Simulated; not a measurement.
# Mg2Ge (Fm-3m): G0W0 under other settings

A base run on Mg2Ge (Fm-3m), then changed inputs.

Program: an electronic-structure code. Level of theory: G0W0 on PBE, plane waves, PAW; PAW set soft_1. Results are calculated unless marked as measured.

The database entry behind the starting cell differs from later determinations by our own check (0.1 to 0.3 % short, probably kX units), so it need not match the best structure at ambient conditions.

### Step 1. Starting point

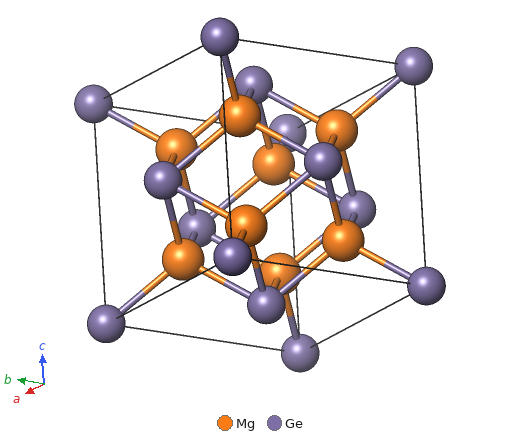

The cell as given, from a free direction (magnesium orange, germanium purple). This picture shows the conventional cell, with its axes. Some periodic images of atoms are drawn too.

The cell and positions come from the Crystallography Open Database and are kept as given unless a step says otherwise.

### Step 2. The base run: 4×4×4 mesh, 193 empty bands, screening to 120 eV, plasmon pole, PAW set soft_1 files

G0W0 replaces the xc potential by the self-energy, built once from these orbitals. Only a window of levels is corrected, while the sums run over the empty bands that the input names. This step takes PAW set soft_1 files.

Input file input.yaml:

```yaml
crystal:
  lattice:
    - [0.0, 3.189, 3.189]
    - [3.189, 0.0, 3.189]
    - [3.189, 3.189, 0.0]
  atoms:
    - { symbol: Mg, position: [0.25, 0.25, 0.25] }
    - { symbol: Mg, position: [0.75, 0.75, 0.75] }
    - { symbol: Ge, position: [0.0, 0.0, 0.0] }
kpoints:
  mp_grid: { grid: [4, 4, 4] }
hamiltonian:
  xc: pbe
  pseudopotentials: { kind: paw, paw: { folder: soft_1 } }
scf:
  occupations: { method: fixed }
gw:
  n_empty_bands: 193
  ecut_chi: 120
  qp_bands: [v2, c2]
  qp_kpoints: band_edges
  screening: { model: godby_needs }
```

The run is started by

```bash
dft run input.yaml --threads 24 --pin off --max-ram 82944MiB --backend cuda --events-out ev --progress --plain --runs-dir out --devices 1 --max-vram 78GiB
```

Numbers of over 12 decimals in the logs are rounded to 6 here.

The program printed:

```text
GPUs: using 1 of 1 available (devices: 1).
Engine: dft, aarch64-unknown-linux-gnu
Pseudopotentials: kind: paw
Pseudopotential: Mg, paw, valence charge 10, recommended cutoff 420 eV (normal), soft_1/Mg.paw
Pseudopotential: Ge, paw, valence charge 14, recommended cutoff 420 eV (normal), soft_1/Ge.paw
Functional definition: PBE
  parameter kappa = 0.804
  parameter beta = 0.066725
  exchange = pbe_x(kappa = kappa, mu = beta*pi^2/3)
  correlation = pbe_c(beta = beta)
device memory: the entry about to start is reckoned to put 2.5 GiB on a device that reports 172.1 GiB free (of which the cap on the GPU budget leaves the run 78.0 GiB)
GPU FFT provider: cuFFT
GPU libraries: cuBLAS 13.8.1, cuFFT 12.4.0, cuSOLVER 12.3.2
GPU matrix products: emulated (plane waves: as basis.precision tells), large ones in fixed point in workspaces of 1.00 GiB
Crystal: 3 atoms, lattice volume = 64.862 Å³
Basis set: ecut = 420 eV, 1243 PW (Γ)
Bands: 21, of which v1, the nominal top of the filled ones, is band 17 counted from 1 (16 counted from 0)
Symmetry: 48 space group operations
Space group: Fm-3m (ITA 225), of the structure as read, at distance tolerance 4.0e-5 Å
k-points: 8 of 64
Non-local potential: Mg, projectors of the file, l = 0: 3, l = 1: 2, l = 2: 1
Non-local potential: Ge, projectors of the file, l = 0: 2, l = 1: 2, l = 2: 3, l = 3: 1
PAW form: soft (Blöchl's): semilocal exchange-correlation on the pseudo side does not see the compensation charge
PAW one-centre angular grid: Mg, 110 points (default); XC on 64 Gauss nodes
PAW one-centre angular grid: Ge, 590 points (default); XC on 64 Gauss nodes
Initial density: superposition of atomic densities (chi_scale 0.1, normalization cell, long waves kept (reshape's long-wave potential 0.00 eV rms))
Initial wavefunctions: pseudopotential atomic-orbital guess
GPU buffer pool allocated for 32768 grid points (all kernels)
GPU transforms: local potential and band sums: pruned to the plane-wave sphere, on 30×32×32
Functional: x = pbe(κ = 0.804, μ = 0.219515), c = pbe(β = 0.066725)
SCF iter   1: F=—  HF=-8143.286061 eV  |F-HF|=—  |Δ(HF+E_count)|=         —  Δρ=3.38e-2  dr2=6.19e-1  ethr=3.10e-3  ⟨swp⟩=4.9  Hψ=666  notcnv=0  defer=9
preconditioner: auto → none  [insulator: Δε(μ)=0.250 eV  Ē_g=7.455 eV  n_scr=14 (ndim 8)  ℏωp=13.0 eV  f_vac=0.000  ε∞_Penn≈4.1]
SCF iter   2: F=—  HF=-8143.214597 eV  |F-HF|=—  |Δ(HF+E_count)|=   7.15e-2  Δρ=1.43e-2  dr2=1.01e-1  ethr=1.82e-3  ⟨swp⟩=2.0  Hψ=319  notcnv=0  defer=10
SCF iter   3: F=—  HF=-8143.237818 eV  |F-HF|=—  |Δ(HF+E_count)|=   2.32e-2  Δρ=2.99e-3  dr2=4.39e-3  ethr=2.96e-4  ⟨swp⟩=2.0  Hψ=259  notcnv=0  defer=12
SCF iter   4: F=—  HF=-8143.237716 eV  |F-HF|=—  |Δ(HF+E_count)|=   1.02e-4  Δρ=1.36e-3  dr2=5.97e-4  ethr=1.29e-5  ⟨swp⟩=2.0  Hψ=268  notcnv=0  defer=12
[...]
E_nonlocal   = 607.978826
  E_hartree    = 2262.127389
  E_xc         = -124.924769
  E_vxc        = -133.946377  (∫ρ·V_xc dr)
  E_paw        = -2616.239241  (= ΣΔE_a)
  E_vpaw       = -380.361207  (= ΣTr[D̂ρ^β])
  E_aug_tail   = -0.000322  (compensation charges beyond the density's cutoff)
  E_ewald      = -2802.530551
  E_smearing   = -0.000000  (= −TS)
  E_closure    = -0.000000  (closes the sum)
  Σ components = -8143.237907   (vs F -8143.237907, Δ=0.00e0)
--- Band table (eV; the first three rows and the last of 8) ---
  k-point 0: bands = [... 13 lower, -2.8211, 6.9369, 6.9369, 6.9369, 7.9880, 9.7247, 9.7247, 9.7247]
  k-point 1: bands = [... 13 lower, -2.3224, 3.9199, 6.4874, 6.4874, 8.3264, 10.1600, 10.1600, 11.7162]
  k-point 2: bands = [... 13 lower, -1.5664, 2.0547, 6.1964, 6.1964, 7.9291, 9.6580, 9.6580, 11.7378]
  k-point 7: bands = [... 13 lower, -1.0658, 3.2339, 3.2339, 4.2080, 9.6950, 10.6409, 10.6935, 10.6935]
--- G₀W₀: ω_p = 26.8844 eV, 64 q-points, 193 empty bands' worth ---
  eigenvalues of the whole cell's RPA ε∞ on this k-mesh (on a slab, of 1 + 4πα/V) = 37.8001, 37.8001, 37.8001; static W/v taken at q = 0 is 0.026455
  GN-PPA: 803280/2380581 pairs with Re ω̃² < 0 across q-mesh
  bands read: the sum over 210 bands ends inside a degenerate multiplet in 1 slot, whose members it reads at an even weight; the widest, k=0: bands 209 to 211 (counted from 1) at 2/3 each
  gw.qp_kpoints: band_edges: 6 of 8 stored k-points solved, in 1 pass; an edge of the gap read off the rows below is read off those points alone
    valence top: of the k-points left out ik 5 came nearest to being solved in a further pass, in band 17 (counted from 1, as in the quasiparticle table): it holds the edge there only if its correction is more favourable than any solved in that band by at least 0.840 eV; those differ by 0.098 eV
    conduction bottom: of the k-points left out ik 5 came nearest to being solved in a further pass, in band 18 (counted from 1, as in the quasiparticle table): it holds the edge there only if its correction is more favourable than any solved in that band by at least 1.669 eV; those differ by 0.323 eV
    ik  band        ε_KS         Σx   Σc(E_QP)       V_xc       Z   E_QP_lin       E_QP  E_QP is
     0    16      6.9369   -13.1164     0.7714   -11.8031  0.7725     6.3932     6.3949  root
     0    17      6.9369   -13.1164     0.7714   -11.8031  0.7725     6.3932     6.3949  root
     0    18      7.9880    -7.9977    -3.9673   -12.0701  0.7793     8.0932     8.0931  root
     0    19      9.7247    -6.2251    -4.0902   -10.2189  0.7744     9.6283     9.6282  root
     1    16      6.4874   -13.0656     0.8864   -11.6214  0.7700     5.9277     5.9296  root
     1    17      6.4874   -13.0656     0.8864   -11.6214  0.7700     5.9277     5.9296  root
     1    18      8.3264    -7.2842    -3.9442   -11.2381  0.7768     8.3361     8.3361  root
     1    19     10.1600    -5.7729    -4.2569    -9.9193  0.7745    10.0497    10.0497  root
[...]
6    16      4.9103   -13.1297     1.5593   -10.9302  0.7576     4.2651     4.2702  root
     6    17      4.9103   -13.1297     1.5593   -10.9302  0.7576     4.2651     4.2702  root
     6    18      7.0431    -5.0799    -3.5150    -8.3769  0.7853     6.8255     6.8251  root
     6    19      7.4510    -6.6920    -3.6257   -10.2158  0.7786     7.3492     7.3491  root
[key lines of the parts left out:]
SCF converged after 7 iterations
Free energy (F): -8143.237907 eV
Fermi energy:    6.936928 eV
```

Elapsed: 3.2 s, on 1 × NVIDIA GB200 (shared by 2 runs) with 24 threads of Arm Neoverse V2, shared host; peak memory 1.2 GiB; 8.8 s of CPU time.

In the SCF lines HF is the Harris–Foulkes energy and dr2 the Hartree energy of the density residual, in eV; the loop may stop once dr2 is under the threshold and the program's other checks hold. Hψ counts applications of the Hamiltonian.

This step gave:

```yaml
bands_summed: 210
plasmon_pole_fit_frequency: 26.88 eV
rpa_eps_infinity_on_this_mesh_eigenvalues: 37.80, 37.80, 37.80
plane_waves_in_the_screening_matrix: 181
q_points_in_the_mesh: 64
g0w0_gap_on_the_mesh: 0.4302 eV
k_of_the_valence_top: 0, 0, 0
k_of_the_conduction_bottom: 0, -0.5, -0.5
starting_gap_on_the_mesh: 0.1062 eV
z_at_the_valence_top: 0.7725
z_at_the_conduction_bottom: 0.7853
least_direct_g0w0_gap_on_the_computed_points: 1.698 eV
```

The gap on the mesh goes from 0.11 eV to 0.43 eV, a correction of +0.32 eV. Between the two edge states, bare exchange in place of the xc potential would open the gap by 4.61 eV, and correlation takes back 4.29 eV.

### Step 3. Variant: plasmon pole at a typed frequency

input.yaml: that of step 2 with these lines changed.

```diff
@@ -17,4 +17,4 @@
 gw:
-  n_empty_bands: 193
-  ecut_chi: 120
+  n_empty_bands: 147
+  ecut_chi: 100
   qp_bands: [v2, c2]
@@ -22 +22,2 @@
   screening: { model: godby_needs }
+  plasmon_pole_fit_frequency: 10
```

The program printed:

```text
GPUs: using 1 of 1 available (devices: 1).
[...]
GPU FFT provider: cuFFT
GPU libraries: cuBLAS 13.8.1, cuFFT 12.4.0, cuSOLVER 12.3.2
[...]
Crystal: 3 atoms, lattice volume = 64.862 Å³
Basis set: ecut = 420 eV, 1243 PW (Γ)
Bands: 21, of which v1, the nominal top of the filled ones, is band 17 counted from 1 (16 counted from 0)
[... 1 set-up line as in the run before ...]
[...]
k-points: 8 of 64
[...]
GPU buffer pool allocated for 32768 grid points (all kernels)
[...]
SCF iter   1: F=—  HF=-8143.286061 eV  |F-HF|=—  |Δ(HF+E_count)|=         —  Δρ=3.38e-2  dr2=6.19e-1  ethr=3.10e-3  ⟨swp⟩=4.9  Hψ=666  notcnv=0  defer=9
[...]
SCF iter   7: F=-8143.237907 eV  HF=-8143.237907 eV  |F-HF|=4.92e-9  |Δ(HF+E_count)|=   2.33e-7  Δρ=4.21e-6  dr2=5.36e-9  ethr=2.94e-10  ⟨swp⟩=5.9  Hψ=652  notcnv=0
SCF 1 converged in 7 iterations: F = -8143.237907 eV  dr2 = 5.36e-9
[...]
NSCF: frozen V_eff on 8 k-points
[...]
G₀W₀ screening: q 1/8
[... further progress lines ...]
[...]
SCF converged after 7 iterations
Free energy (F): -8143.237907 eV
[...]
Internal energy: -8143.237907 eV  (E = F + TS)
E sigma→0 (E₀):  -8143.237907 eV
Fermi energy:    6.936928 eV
[...]
--- Band table (eV; the first three rows and the last of 8) ---
  k-point 0: bands = [... 13 lower, -2.8211, 6.9369, 6.9369, 6.9369, 7.9880, 9.7247, 9.7247, 9.7247]
  k-point 1: bands = [... 13 lower, -2.3224, 3.9199, 6.4874, 6.4874, 8.3264, 10.1600, 10.1600, 11.7162]
  k-point 2: bands = [... 13 lower, -1.5664, 2.0547, 6.1964, 6.1964, 7.9291, 9.6580, 9.6580, 11.7378]
  k-point 7: bands = [... 13 lower, -1.0658, 3.2339, 3.2339, 4.2080, 9.6950, 10.6409, 10.6935, 10.6935]
--- G₀W₀: ω_p = 10.0000 eV, 64 q-points, 147 empty bands' worth ---
[...]
GN-PPA: 502060/1384459 pairs with Re ω̃² < 0 across q-mesh
[...]
0    16      6.9369   -13.1164     0.9817   -11.8031  0.7541     6.6045     6.6053  root
     0    17      6.9369   -13.1164     0.9817   -11.8031  0.7541     6.6045     6.6053  root
     0    18      7.9880    -7.9977    -3.7825   -12.0701  0.7622     8.2784     8.2779  root
     0    19      9.7247    -6.2251    -3.9594   -10.2189  0.7520     9.7591     9.7590  root
     1    16      6.4874   -13.0656     1.0944   -11.6214  0.7511     6.1367     6.1376  root
     1    17      6.4874   -13.0656     1.0944   -11.6214  0.7511     6.1367     6.1376  root
     1    18      8.3264    -7.2842    -3.7801   -11.2381  0.7565     8.5003     8.5002  root
     1    19     10.1600    -5.7729    -4.1219    -9.9193  0.7510    10.1846    10.1847  root
[...]
6    16      4.9103   -13.1297     1.7701   -10.9302  0.7356     4.4816     4.4809  root
     6    17      4.9103   -13.1297     1.7701   -10.9302  0.7356     4.4816     4.4809  root
     6    18      7.0431    -5.0799    -3.3481    -8.3769  0.7671     6.9921     6.9921  root
     6    19      7.4510    -6.6920    -3.4646   -10.2158  0.7615     7.5101     7.5101  root
```

It took 3 s on 1 × NVIDIA GB200 (shared by 2 runs) with 24 threads; peak memory 1.2 GiB.

The G0W0 gap on the mesh is 0.387 eV.

Against the base:

```csv
setting,base,variant
empty bands,193,147
screening cutoff (eV),120,100
plasmon pole fit frequency,-,10
```

```
                                    quantity  variant   base
                    starting gap on the mesh    0.106  0.106
                        G0W0 gap on the mesh    0.387  0.430
least direct G0W0 gap on the computed points    1.673  1.698
                        Z at the valence top    0.754  0.773
                  Z at the conduction bottom    0.767  0.785
```

### Step 4. Summary of results

- base: 0.43 eV, 3.2 s
- plasmon pole at a typed frequency: 0.39 eV, 3 s

Plasmon pole at a typed frequency: the gap moves by −0.04 eV. The variant differs from the base in empty bands, screening cutoff and plasmon pole fit frequency together, so the change can't be laid to one of them. All runs here use a coarse mesh and modest cutoffs; they test settings and are not final values. The 4×4×4 mesh is coarse for this cell (its supercell is 18 Å along the shortest edge). The RPA ε∞ on it, from the PBE start, is 37.80; such meshes misread the long-range screening, most where the gap is narrow. The RPA ε∞ on this mesh reaches over 25; with a narrow direct gap a coarse mesh can overstate it, and the correction is then too small. The many-body steps are scalar-relativistic: spin-orbit coupling is not in them.

[Paths, hosts, dates, memory and timing lines, banners, echoed tables and standing remarks are left out of the program output.]

[Logs are printed without paths, hosts, clocks, repeated set-up lines and the standing remarks that a program may print on its own settings, such as how far it seeks lower states.]

[Runs of the session that timed out or met a known fault of the program may be left out.]

[Cells called generated may have been cut or substituted from an entry of the Crystallography Open Database or the Materials Project.]

[Hosts, paths, dates, database ids (printed as entryN), source tags and the programs' standing remarks are cut or masked in the printed files.]
